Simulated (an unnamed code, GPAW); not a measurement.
# Co3HgP (model structure): what the settings do to the optical spectrum, part 2 of 2

Settings are changed, step by step, from a base run on Co3HgP (model structure). The cell was made here by substitution or stacking, whether or not such a phase is known. It was built so: All Cd replaced by Hg and N replaced by P in the Pm-3m structure of CdCo3N. The cell is first relaxed with the unnamed code.

GPAW 26.7.0; DFT, revPBE, plane-wave PAW (GPAW data sets), scalar-relativistic, RPA, optical limit.

So far. Step 3 (Ground state): There are states at the Fermi level within the smearing, so the occupations stay smeared and the carriers get a Drude term. Step 5 (Dielectric function, RPA): The most distinct maxima of the Im ε, E ∥ x lie at 0.75 and 3.43 eV, the highest at 0.748 eV.

## (8) Local-field cutoff, 15 eV

The size of the dielectric matrix is changed.

Input file df.py:

```python
from gpaw.response.df import DielectricFunction

df = DielectricFunction('full.gpw', frequencies={'type': 'nonlinear', 'domega0': 0.03, 'omega2': 8},
                        ecut=15,
                        eta=0.05,
                        nbands=51,
                        rate=0.2,
                        txt='df.txt')
for direction in ['x']:
    df.get_dielectric_function(xc='RPA', direction=direction, filename=f'df_{direction}.csv')
```

Started as:

```bash
> OMP_NUM_THREADS=1 python df.py
```

Log:

```text
Using integrator: PointIntegrator
NonLinearFrequencyDescriptor(from 0.000 to 87.150 eV, 528 points)
Nonperiodic BCs:  [False False False]
Using integrator: PointIntegrator
NonLinearFrequencyDescriptor(from 0.000 to 87.150 eV, 528 points)
Nonperiodic BCs:  [False False False]
Using integrator: PointIntegrator

Calculating chi0 body with:
    Ground state adapter containing:
    Number of spins: 2
    Number of kpoints: 512
    Number of irreducible kpoints: 35
    Number of completely occupied states: 18
    Number of partially occupied states: 28

[...]
Integral kind: spectral function wings

Calculating drude chi0 with:
    Number of frequency points:528
    Plasma frequency decay rate: 0.2 eV

    Ground state adapter containing:
    Number of spins: 2
    Number of kpoints: 512
    Number of irreducible kpoints: 35
    Number of completely occupied states: 18
    Number of partially occupied states: 28

Symmetries of q_c:
    Direct symmetries (Uq -> q): 48
    Indirect symmetries (TUq -> q): 0
In total 48 allowed symmetries.

35 groups of equivalent kpoints. 93.1640625% reduction.

Integral kind: intraband
Plasma frequency:
[[2.94-0.j 0.  +0.j 0.  +0.j]
 [0.  +0.j 2.94-0.j 0.  +0.j]
 [0.  +0.j 0.  +0.j 2.94-0.j]]
```

The local-field cutoff is low, so local fields may not be converged.

The runs together. Table of Im ε by photon energy; read off at these points:

| photon energy (eV) | base run | local-field cutoff, 15 eV |
| --- | --- | --- |
| 0.7 | 50.8 | 51.0 |
| 1.0 | 23.3 | 23.4 |
| 2.0 | 12.3 | 12.4 |
| 3.0 | 12.6 | 12.9 |
| 3.4 | 15.1 | 14.8 |
| 4.0 | 10.3 | 9.54 |
| 5.0 | 5.85 | 5.82 |
| 6.0 | 5.17 | 5.00 |
| 7.0 | 5.95 | 5.78 |
| 8.0 | 3.70 | 3.98 |
| 9.0 | 2.73 | 2.93 |
| 10.0 | 1.69 | 1.90 |
| 11.0 | 1.49 | 1.71 |
| 12.0 | 1.50 | 1.60 |
| 13.0 | 1.09 | 1.12 |
| 14.0 | 0.877 | 0.920 |
| 15.0 | 1.00 | 1.09 |
| 16.0 | 0.999 | 1.08 |
| 17.0 | 0.900 | 0.982 |
| 18.0 | 0.760 | 0.829 |
| 19.0 | 0.592 | 0.630 |
| 20.0 | 0.503 | 0.506 |

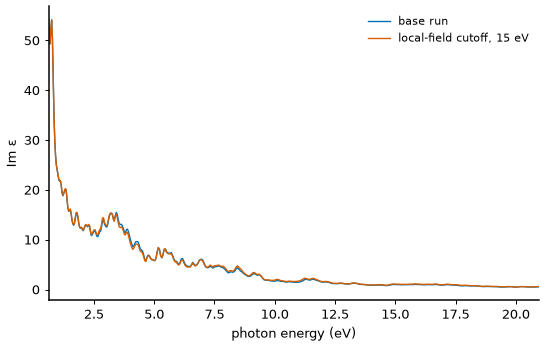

Im ε against photon energy.

## (9) Carrier damping, 0.4 eV

The Drude term's damping is changed.

Input file df.py:

```python
from gpaw.response.df import DielectricFunction

df = DielectricFunction('full.gpw', frequencies={'type': 'nonlinear', 'domega0': 0.03, 'omega2': 8},
                        ecut=50,
                        eta=0.05,
                        nbands=51,
                        rate=0.4,
                        txt='df.txt')
for direction in ['x']:
    df.get_dielectric_function(xc='RPA', direction=direction, filename=f'df_{direction}.csv')
```

Started as:

```bash
> OMP_NUM_THREADS=1 python df.py
```

Log:

```text
Using integrator: PointIntegrator
NonLinearFrequencyDescriptor(from 0.000 to 87.150 eV, 528 points)
Nonperiodic BCs:  [False False False]
Using integrator: PointIntegrator
NonLinearFrequencyDescriptor(from 0.000 to 87.150 eV, 528 points)
Nonperiodic BCs:  [False False False]
Using integrator: PointIntegrator

Calculating chi0 body with:
    Ground state adapter containing:
    Number of spins: 2
    Number of kpoints: 512
    Number of irreducible kpoints: 35
    Number of completely occupied states: 18
    Number of partially occupied states: 28

[...]
Integral kind: spectral function wings

Calculating drude chi0 with:
    Number of frequency points:528
    Plasma frequency decay rate: 0.4 eV

    Ground state adapter containing:
    Number of spins: 2
    Number of kpoints: 512
    Number of irreducible kpoints: 35
    Number of completely occupied states: 18
    Number of partially occupied states: 28

Symmetries of q_c:
    Direct symmetries (Uq -> q): 48
    Indirect symmetries (TUq -> q): 0
In total 48 allowed symmetries.

35 groups of equivalent kpoints. 93.1640625% reduction.

Integral kind: intraband
Plasma frequency:
[[2.94-0.j 0.  +0.j 0.  +0.j]
 [0.  +0.j 2.94-0.j 0.  +0.j]
 [0.  +0.j 0.  +0.j 2.94-0.j]]
```

The runs together. Table of Im ε by photon energy; read off at these points:

| photon energy (eV) | base run | carrier damping, 0.4 eV |
| --- | --- | --- |
| 0.7 | 50.8 | - |
| 1.0 | 23.3 | - |
| 1.3 | 20.0 | 21.1 |
| 2.0 | 12.3 | 12.6 |
| 3.0 | 12.6 | 12.8 |
| 3.4 | 15.1 | 15.1 |
| 4.0 | 10.3 | 10.3 |
| 5.0 | 5.85 | 5.88 |
| 6.0 | 5.17 | 5.18 |
| 7.0 | 5.95 | 5.96 |
| 8.0 | 3.70 | 3.70 |
| 9.0 | 2.73 | 2.73 |
| 10.0 | 1.69 | 1.70 |
| 11.0 | 1.49 | 1.49 |
| 12.0 | 1.50 | 1.50 |
| 13.0 | 1.09 | 1.09 |
| 14.0 | 0.877 | 0.878 |
| 15.0 | 1.00 | 1.00 |
| 16.0 | 0.999 | 0.999 |
| 17.0 | 0.900 | 0.901 |
| 18.0 | 0.760 | 0.761 |
| 19.0 | 0.592 | 0.593 |
| 20.0 | 0.503 | 0.504 |

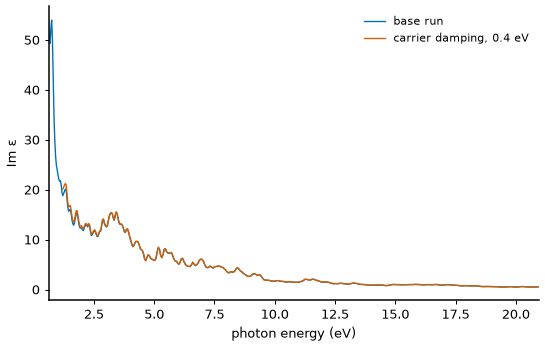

Im ε, plotted against photon energy.

## (10) Summary of results

**Reading.** The carriers' damping of 0.2 eV is typed, not computed; it shapes the response at the lowest energies. Spin-orbit coupling is left out although heavy atoms are present. The magnetic state comes from one start and need not be the lowest. The curves end at 21 eV, about where the summed bands run out. The cell grew by 18 % in the relaxation, which can come from the guessed start or, where layers or molecules are weakly bound, from the missing dispersion term; a larger cell lowers ε. In this version of GPAW the matrix elements of the optical limit are incomplete, which can lower ε − 1 by up to a tenth where first-row anions or d states rule, and shift it by more in d metals. GPAW's carrier term has the form −ωp²/(ω + i·rate)², which damps like twice the rate and fails at low energy, so the curves leave the lowest energies out. In the base run the sum runs over mesh points 0.19 Å⁻¹ apart with no interpolation, so peaks are partly noise of the mesh, and the Drude plasma energy, a sum over the Fermi surface, isn't converged.

[Machine, clock and banner lines and Python warnings are left out of the logs.]

[Logs are printed without paths, hosts, clocks, repeated set-up lines and the standing remarks that a program may print on its own settings, such as how far it seeks lower states.]

[Hosts, paths, dates, database ids (printed as entryN), source tags and the programs' standing remarks are cut or masked in the printed files.]
